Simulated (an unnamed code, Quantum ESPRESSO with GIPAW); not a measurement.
# How the field shapes the ¹⁷O line of SrZrO₃

SrZrO₃, tetragonal, space group P4/mbm (No. 127). Shieldings were computed by the GIPAW method with PBEsol in Quantum ESPRESSO, after the atoms had been relaxed in the given cell. The field gradients at the nuclei come from a PBEsol calculation by the unnamed code on the same atoms. ¹⁷O has spin 5/2. Drawn is its central transition under fast spinning, to second order in the quadrupolar coupling, with 0.29 ppm of broadening; dotted lines mark the isotropic shifts.

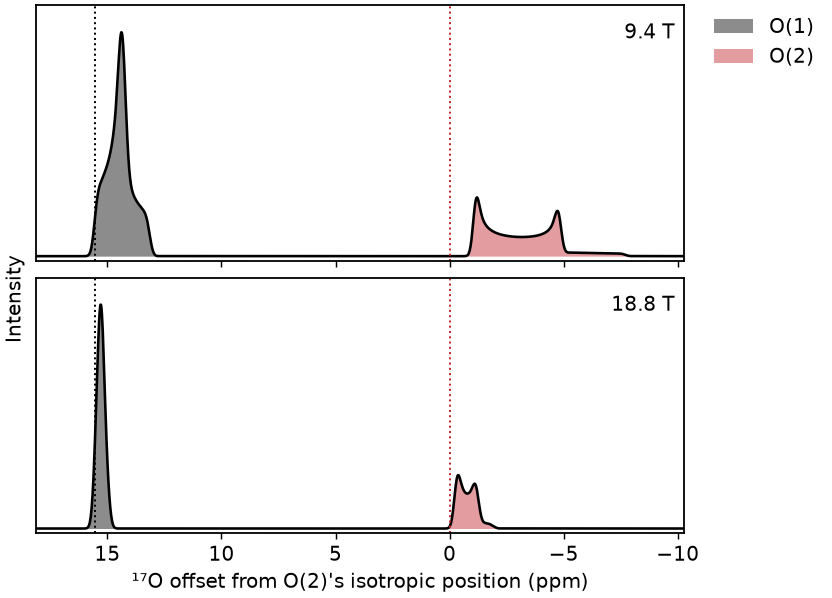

| site | neighbours | atoms in the computed cell | offset (ppm) | C_Q (MHz) | η |
| --- | --- | --- | --- | --- | --- |
| O(1) | two Zr and four Sr at 2.10 to 3.27 Å | 4 | 15.6 | 0.64 | 1.00 |
| O(2) | two Zr and four Sr at 2.09 to 2.89 Å | 2 | 0.0 | 1.23 | 0.00 |

Each site gives one such line: its steps and horns come from crystallites in all orientations, not from several sites. The second-order effect pulls the line to the right of its isotropic position, the centre of gravity of O(2) by 3.1 ppm at 9.4 T and by 0.8 ppm at 18.8 T. In ppm it falls with the square of the field, so the width shrinks by the same factor, 4.0. O(2) has the larger coupling and therefore the broader line of the two. NMR of SrZrO₃ has been measured on another structure (Pnma).

Measured cost of this study's runs, whether or not they are used above (PBEsol, SrZrO3, 10 atoms, k-mesh 4×4×6), on shared hosts:

| program | run | cutoff | hardware | wall time |
| --- | --- | --- | --- | --- |
| unnamed code | SCF and fields at the nuclei | 420 eV | 4 threads of Arm Neoverse V1 | 4.5 s |

Each time is that of one step. Some steps read the files of earlier runs, which need not all be listed here.

[This study's Quantum ESPRESSO runs used a patched development version (8.0dev).]
